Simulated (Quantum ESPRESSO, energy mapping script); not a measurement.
## LiVS2: exchange couplings from total energies

How strongly do the moments of LiVS2 couple under PBE+U (3.52 eV), QE, GBRV? The plan is to run several orders and fit a Heisenberg model.

Main program and level: Quantum ESPRESSO 7.5; PBE with U = 3.52 eV on V d, ortho-atomic projectors; plane waves, U on orthogonalised atomic orbitals unless named otherwise, collinear spin, no spin–orbit coupling.

### Step 1. The starting structure

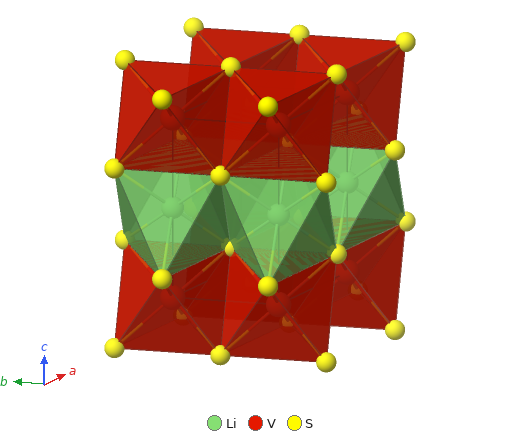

The cell as given, from a free direction (lithium green, vanadium red, sulfur yellow). Some periodic images of atoms are drawn too.

The U corrects the self-interaction that lets semilocal functionals spread d and f electrons too far. Its value here is typed, not computed. These runs use Quantum ESPRESSO.

### Step 2. Which atoms carry moments

One run in the crystal's own cell, under PBE with U = 2.56 eV on V d, ortho-atomic projectors, Quantum ESPRESSO with GBRV potentials, shows which elements keep a moment. Transition or f elements with 0.3 μB or more enter the spin model; moments induced on other atoms do not.

Input file pw.in:

```
&control
  calculation = 'scf'
  prefix = 'pw'
  outdir = './tmp/'
  pseudo_dir = './pseudo/'
  verbosity = 'low'
/
&system
  ibrav = 0
  nat = 4
  ntyp = 3
  ecutwfc = 45
  ecutrho = 360
  nbnd = 23
  occupations = 'smearing'
  smearing = 'fd'
  degauss = 0.00367493
  nspin = 2
  starting_magnetization(1) = 0.1538
/
&electrons
  conv_thr = 1.0e-08
  electron_maxstep = 120
  mixing_beta = 0.3
  mixing_mode = 'plain'
/
ATOMIC_SPECIES
  V 50.9415 V.upf
  Li 6.9400 Li.upf
  S 32.0600 S.upf
CELL_PARAMETERS angstrom
  3.38030000 0.00000000 0.00000000
  -1.69015000 2.92742567 0.00000000
  0.00000000 0.00000000 6.13810000
ATOMIC_POSITIONS crystal
  V 0.00000000 0.00000000 0.00000000
  Li 0.00000000 0.00000000 0.50000000
  S 0.33333333 0.66666667 0.23500000
  S 0.66666667 0.33333333 0.76500000
K_POINTS automatic
  7 7 4 0 0 0
HUBBARD {ortho-atomic}
U V-3d 2.56
```

Started as:

```console
$ OMP_NUM_THREADS=1 mpirun -n 2 pw.x -nk 2 -in pw.in > pw.out
```

Output:

```text
Program PWSCF v.7.5 starts
[...]
unit-cell volume          =     409.8941 (a.u.)^3
     number of atoms/cell      =            4
[...]
number of electrons       =        28.00
     number of Kohn-Sham states=           23
     kinetic-energy cutoff     =      45.0000  Ry
     charge density cutoff     =     360.0000  Ry
     scf convergence threshold =      1.0E-08
[...]
Exchange-correlation=  SLA  PW   PBX  PBC
[...]
Hubbard projectors: ortho-atomic
     Hubbard parameters of DFT+U (Dudarev formulation) in eV:
[...]
atomic species   magnetization
[...]
12 Sym. Ops., with inversion, found
[...]
number of k points=    28  Fermi-Dirac smearing, width (Ry)=  0.0037
[...]
Number of occupied Hubbard levels =    3.0000
     Atomic wfc used for Hubbard projectors are orthogonalized
[...]
iteration #  1     ecut=    45.00 Ry     beta= 0.30
[...]
Number of occupied Hubbard levels =    2.5951
[...]
total energy              =    -207.40663723 Ry
     estimated scf accuracy    <       1.57264739 Ry
     total magnetization       =     1.71 Bohr mag/cell
     absolute magnetization    =     1.80 Bohr mag/cell
     iteration #  2     ecut=    45.00 Ry     beta= 0.30
[...]
total energy              =    -207.58139988 Ry
     estimated scf accuracy    <       2.34519290 Ry
     total magnetization       =     2.40 Bohr mag/cell
     absolute magnetization    =     2.96 Bohr mag/cell
     iteration #  3     ecut=    45.00 Ry     beta= 0.30
[...]
total energy              =    -207.88680517 Ry
     estimated scf accuracy    <       0.11183143 Ry
     total magnetization       =     2.00 Bohr mag/cell
     absolute magnetization    =     2.15 Bohr mag/cell
[...]
total energy              =    -207.87821862 Ry
     estimated scf accuracy    <       0.00411431 Ry
     total magnetization       =     2.00 Bohr mag/cell
     absolute magnetization    =     2.58 Bohr mag/cell
     iteration # 73     ecut=    45.00 Ry     beta= 0.30
[...]
total energy              =    -207.89873419 Ry
     estimated scf accuracy    <       0.00522990 Ry
     total magnetization       =     2.00 Bohr mag/cell
     absolute magnetization    =     2.57 Bohr mag/cell
     iteration # 74     ecut=    45.00 Ry     beta= 0.30
```

The job ended after 3.2 min (2 MPI ranks of Arm Neoverse V1, shared host; peak memory 0.38 GiB).

The run was stopped unfinished when the time set aside for it ran out, so what it printed is not taken as a result.

### Step 3. Order 1: parallel, cell A of 8 atoms

Each cell gets its own parallel run on the same mesh, so that most of the mesh error cancels in the differences.

The potential files are GBRV's for PBE; pw.x takes the functional from them. The tables below number the atoms in the order of the source structure, while pw.in lists the atoms with a U first.

Input file pw.in:

```
&control
  calculation = 'scf'
  prefix = 'pw'
  outdir = './tmp/'
  pseudo_dir = './pseudo/'
  verbosity = 'low'
/
&system
  ibrav = 0
  nat = 8
  ntyp = 3
  ecutwfc = 45
  ecutrho = 360
  nbnd = 42
  occupations = 'smearing'
  smearing = 'fd'
  degauss = 0.00367493
  nspin = 2
  starting_magnetization(1) = 0.1538
/
&electrons
  conv_thr = 2.0e-08
  electron_maxstep = 120
  mixing_beta = 0.3
  mixing_mode = 'plain'
/
ATOMIC_SPECIES
  V 50.9415 V.upf
  Li 6.9400 Li.upf
  S 32.0600 S.upf
CELL_PARAMETERS angstrom
  3.38030000 0.00000000 0.00000000
  0.00000000 5.85485134 0.00000000
  0.00000000 0.00000000 6.13810000
ATOMIC_POSITIONS crystal
  V 0.00000000 0.00000000 0.00000000
  V 0.50000000 0.50000000 0.00000000
  Li 0.00000000 0.00000000 0.50000000
  Li 0.50000000 0.50000000 0.50000000
  S 0.00000000 0.33333333 0.23500000
  S 0.50000000 0.83333333 0.23500000
  S 0.50000000 0.16666667 0.76500000
  S 0.00000000 0.66666667 0.76500000
K_POINTS automatic
  6 4 4 0 0 0
HUBBARD {ortho-atomic}
U V-3d 3.52
```

Output:

```text
Program PWSCF v.7.5 starts
[...]
unit-cell volume          =     819.7882 (a.u.)^3
     number of atoms/cell      =            8
[...]
number of electrons       =        56.00
     number of Kohn-Sham states=           42
     kinetic-energy cutoff     =      45.0000  Ry
     charge density cutoff     =     360.0000  Ry
     scf convergence threshold =      2.0E-08
[...]
Exchange-correlation=  SLA  PW   PBX  PBC
[...]
Hubbard projectors: ortho-atomic
     Hubbard parameters of DFT+U (Dudarev formulation) in eV:
[...]
atomic species   magnetization
[...]
4 Sym. Ops., with inversion, found
[...]
number of k points=    40  Fermi-Dirac smearing, width (Ry)=  0.0037
[...]
Number of occupied Hubbard levels =    6.0000
     Atomic wfc used for Hubbard projectors are orthogonalized
[...]
iteration #  1     ecut=    45.00 Ry     beta= 0.30
[...]
Number of occupied Hubbard levels =    5.2631
[...]
total energy              =    -414.82459408 Ry
     estimated scf accuracy    <       2.87132638 Ry
     total magnetization       =     3.89 Bohr mag/cell
     absolute magnetization    =     4.11 Bohr mag/cell
     iteration #  2     ecut=    45.00 Ry     beta= 0.30
[...]
total energy              =    -415.24878363 Ry
     estimated scf accuracy    <       3.14125430 Ry
     total magnetization       =     4.79 Bohr mag/cell
     absolute magnetization    =     6.30 Bohr mag/cell
     iteration #  3     ecut=    45.00 Ry     beta= 0.30
[...]
total energy              =    -415.65428938 Ry
     estimated scf accuracy    <       0.18483190 Ry
     total magnetization       =     4.00 Bohr mag/cell
     absolute magnetization    =     4.53 Bohr mag/cell
[...]
total energy              =    -415.70424794 Ry
     estimated scf accuracy    <       0.00390535 Ry
     total magnetization       =     4.00 Bohr mag/cell
     absolute magnetization    =     5.51 Bohr mag/cell
     iteration # 27     ecut=    45.00 Ry     beta= 0.30
[...]
total energy              =    -415.70410490 Ry
     estimated scf accuracy    <       0.00533804 Ry
     total magnetization       =     4.00 Bohr mag/cell
     absolute magnetization    =     5.47 Bohr mag/cell
     iteration # 28     ecut=    45.00 Ry     beta= 0.30
```

Run time: 5.5 min. Hardware: 2 MPI ranks; peak memory 0.76 GiB.

The run was stopped unfinished when the time set aside for it ran out, so what it printed is not taken as a result.

### Step 4. Run 2 (parallel; cell B, 12 atoms)

A new cell needs its own zero of energy.

Input file pw.in:

```
&control
  calculation = 'scf'
  prefix = 'pw'
  outdir = './tmp/'
  pseudo_dir = './pseudo/'
  verbosity = 'low'
/
&system
  ibrav = 0
  nat = 12
  ntyp = 3
  ecutwfc = 45
  ecutrho = 360
  nbnd = 62
  occupations = 'smearing'
  smearing = 'fd'
  degauss = 0.00367493
  nspin = 2
  starting_magnetization(1) = 0.1538
/
&electrons
  conv_thr = 3.0e-08
  electron_maxstep = 120
  mixing_beta = 0.3
  mixing_mode = 'plain'
/
ATOMIC_SPECIES
  V 50.9415 V.upf
  Li 6.9400 Li.upf
  S 32.0600 S.upf
CELL_PARAMETERS angstrom
  0.00000000 5.85485134 0.00000000
  5.07045000 -2.92742567 0.00000000
  0.00000000 0.00000000 -6.13810000
ATOMIC_POSITIONS crystal
  V 0.00000000 0.00000000 0.00000000
  V 0.33333333 0.66666667 0.00000000
  V 0.66666667 0.33333333 0.00000000
  Li 0.00000000 0.00000000 0.50000000
  Li 0.33333333 0.66666667 0.50000000
  Li 0.66666667 0.33333333 0.50000000
  S 0.33333333 0.00000000 0.76500000
  S 0.66666667 0.66666667 0.76500000
  S 0.00000000 0.33333333 0.76500000
  S 0.33333333 0.33333333 0.23500000
  S 0.66666667 0.00000000 0.23500000
  S 0.00000000 0.66666667 0.23500000
K_POINTS automatic
  4 4 4 0 0 0
HUBBARD {ortho-atomic}
U V-3d 3.52
```

Output:

```text
Program PWSCF v.7.5 starts
[...]
unit-cell volume          =    1229.6823 (a.u.)^3
     number of atoms/cell      =           12
[...]
number of electrons       =        84.00
     number of Kohn-Sham states=           62
     kinetic-energy cutoff     =      45.0000  Ry
     charge density cutoff     =     360.0000  Ry
     scf convergence threshold =      3.0E-08
[...]
Exchange-correlation=  SLA  PW   PBX  PBC
[...]
Hubbard projectors: ortho-atomic
     Hubbard parameters of DFT+U (Dudarev formulation) in eV:
[...]
atomic species   magnetization
[...]
12 Sym. Ops., with inversion, found
[...]
number of k points=    13  Fermi-Dirac smearing, width (Ry)=  0.0037
[...]
Number of occupied Hubbard levels =    9.0000
     Atomic wfc used for Hubbard projectors are orthogonalized
[...]
iteration #  1     ecut=    45.00 Ry     beta= 0.30
[...]
Number of occupied Hubbard levels =    7.9165
[...]
total energy              =    -622.25784592 Ry
     estimated scf accuracy    <       4.25642581 Ry
     total magnetization       =     5.86 Bohr mag/cell
     absolute magnetization    =     6.19 Bohr mag/cell
     iteration #  2     ecut=    45.00 Ry     beta= 0.30
[...]
total energy              =    -622.89744278 Ry
     estimated scf accuracy    <       4.52591615 Ry
     total magnetization       =     7.22 Bohr mag/cell
     absolute magnetization    =     9.41 Bohr mag/cell
     iteration #  3     ecut=    45.00 Ry     beta= 0.30
[...]
total energy              =    -623.48272722 Ry
     estimated scf accuracy    <       0.26989752 Ry
     total magnetization       =     6.00 Bohr mag/cell
     absolute magnetization    =     6.81 Bohr mag/cell
[...]
total energy              =    -623.53955423 Ry
     estimated scf accuracy    <       0.01973272 Ry
     total magnetization       =     6.00 Bohr mag/cell
     absolute magnetization    =     8.23 Bohr mag/cell
     iteration # 26     ecut=    45.00 Ry     beta= 0.30
[...]
total energy              =    -623.54212613 Ry
     estimated scf accuracy    <       0.01525662 Ry
     total magnetization       =     6.00 Bohr mag/cell
     absolute magnetization    =     8.34 Bohr mag/cell
     iteration # 27     ecut=    45.00 Ry     beta= 0.30
```

The job ended after 5.5 min (2 MPI ranks; peak memory 0.93 GiB).

The run was stopped unfinished when the time set aside for it ran out, so what it printed is not taken as a result.

### Step 5. Order 3: parallel, cell C of 8 atoms

A new cell needs its own zero of energy.

Input file pw.in:

```
&control
  calculation = 'scf'
  prefix = 'pw'
  outdir = './tmp/'
  pseudo_dir = './pseudo/'
  verbosity = 'low'
/
&system
  ibrav = 0
  nat = 8
  ntyp = 3
  ecutwfc = 45
  ecutrho = 360
  nbnd = 42
  occupations = 'smearing'
  smearing = 'fd'
  degauss = 0.00367493
  nspin = 2
  starting_magnetization(1) = 0.1538
/
&electrons
  conv_thr = 2.0e-08
  electron_maxstep = 120
  mixing_beta = 0.3
  mixing_mode = 'plain'
/
ATOMIC_SPECIES
  V 50.9415 V.upf
  Li 6.9400 Li.upf
  S 32.0600 S.upf
CELL_PARAMETERS angstrom
  -3.38030000 0.00000000 0.00000000
  0.00000000 5.85485134 0.00000000
  1.69015000 -2.92742567 -6.13810000
ATOMIC_POSITIONS crystal
  V 0.00000000 0.00000000 0.00000000
  V 0.50000000 0.50000000 0.00000000
  Li 0.75000000 0.75000000 0.50000000
  Li 0.25000000 0.25000000 0.50000000
  S 0.88250000 0.21583333 0.76500000
  S 0.38250000 0.71583333 0.76500000
  S 0.11750000 0.78416667 0.23500000
  S 0.61750000 0.28416667 0.23500000
K_POINTS automatic
  7 4 7 0 0 0
HUBBARD {ortho-atomic}
U V-3d 3.52
```

Output:

```text
Program PWSCF v.7.5 starts
[...]
unit-cell volume          =     819.7882 (a.u.)^3
     number of atoms/cell      =            8
[...]
number of electrons       =        56.00
     number of Kohn-Sham states=           42
     kinetic-energy cutoff     =      45.0000  Ry
     charge density cutoff     =     360.0000  Ry
     scf convergence threshold =      2.0E-08
[...]
Exchange-correlation=  SLA  PW   PBX  PBC
[...]
total energy              =    -415.71881997 Ry
     estimated scf accuracy    <       0.04406988 Ry
     total magnetization       =     4.00 Bohr mag/cell
     absolute magnetization    =     5.15 Bohr mag/cell
     iteration #  9     ecut=    45.00 Ry     beta= 0.30
[...]
total energy              =    -415.71700523 Ry
     estimated scf accuracy    <       0.07673249 Ry
     total magnetization       =     4.00 Bohr mag/cell
     absolute magnetization    =     5.02 Bohr mag/cell
     iteration # 10     ecut=    45.00 Ry     beta= 0.30
```

Run time: 5.5 min. Hardware: 2 MPI ranks; peak memory 1.2 GiB.

The run was stopped unfinished when the time set aside for it ran out, so what it printed is not taken as a result.

### Step 6. Parallel start in cell D (8 atoms)

A new cell needs its own zero of energy.

Input file pw.in:

```
&control
  calculation = 'scf'
  prefix = 'pw'
  outdir = './tmp/'
  pseudo_dir = './pseudo/'
  verbosity = 'low'
/
&system
  ibrav = 0
  nat = 8
  ntyp = 3
  ecutwfc = 45
  ecutrho = 360
  nbnd = 42
  occupations = 'smearing'
  smearing = 'fd'
  degauss = 0.00367493
  nspin = 2
  starting_magnetization(1) = 0.1538
/
&electrons
  conv_thr = 2.0e-08
  electron_maxstep = 120
  mixing_beta = 0.3
  mixing_mode = 'plain'
/
ATOMIC_SPECIES
  V 50.9415 V.upf
  Li 6.9400 Li.upf
  S 32.0600 S.upf
CELL_PARAMETERS angstrom
  3.38030000 0.00000000 0.00000000
  -1.69015000 2.92742567 0.00000000
  0.00000000 0.00000000 12.27620000
ATOMIC_POSITIONS crystal
  V 0.00000000 0.00000000 0.00000000
  V 0.00000000 0.00000000 0.50000000
  Li 0.00000000 0.00000000 0.25000000
  Li 0.00000000 0.00000000 0.75000000
  S 0.33333333 0.66666667 0.11750000
  S 0.33333333 0.66666667 0.61750000
  S 0.66666667 0.33333333 0.38250000
  S 0.66666667 0.33333333 0.88250000
K_POINTS automatic
  7 7 2 0 0 0
HUBBARD {ortho-atomic}
U V-3d 3.52
```

Output:

```text
Program PWSCF v.7.5 starts
[...]
unit-cell volume          =     819.7882 (a.u.)^3
     number of atoms/cell      =            8
[...]
number of electrons       =        56.00
     number of Kohn-Sham states=           42
     kinetic-energy cutoff     =      45.0000  Ry
     charge density cutoff     =     360.0000  Ry
     scf convergence threshold =      2.0E-08
[...]
Exchange-correlation=  SLA  PW   PBX  PBC
[...]
total energy              =    -415.69620934 Ry
     estimated scf accuracy    <       0.01929612 Ry
     total magnetization       =     4.00 Bohr mag/cell
     absolute magnetization    =     5.62 Bohr mag/cell
     iteration # 53     ecut=    45.00 Ry     beta= 0.30
[...]
total energy              =    -415.69648451 Ry
     estimated scf accuracy    <       0.00940325 Ry
     total magnetization       =     4.00 Bohr mag/cell
     absolute magnetization    =     5.66 Bohr mag/cell
     iteration # 54     ecut=    45.00 Ry     beta= 0.30
```

Elapsed: 5.4 min, on 2 MPI ranks; peak memory 0.61 GiB.

The run was stopped unfinished when the time set aside for it ran out, so what it printed is not taken as a result.

### Step 7. The fit

Each energy difference is a sum of couplings weighted by the pairs that the order reverses. A few near shells are fitted to the differences by least squares. Energies are those extrapolated to zero occupation width, not the free energies F.

No pair of orders in one cell converged with its signs kept, so no coupling can be fitted.

### Step 8. Outcome

```
couplings : not obtained
```

The runs did not converge or finish, so there are no energies to compare.

[Logs and program files are shortened in this print: banners, set-up blocks, solver, clock and traceback lines can be left out without a mark of their own.]

[Logs are printed without paths, hosts, clocks, repeated set-up lines and the standing remarks that a program may print on its own settings, such as how far it seeks lower states.]

[Hosts, paths, dates, database ids (printed as entryN), source tags and the programs' standing remarks are cut or masked in the printed files.]

[Where a cell is said to come from a database of computed structures, the database is the Materials Project.]
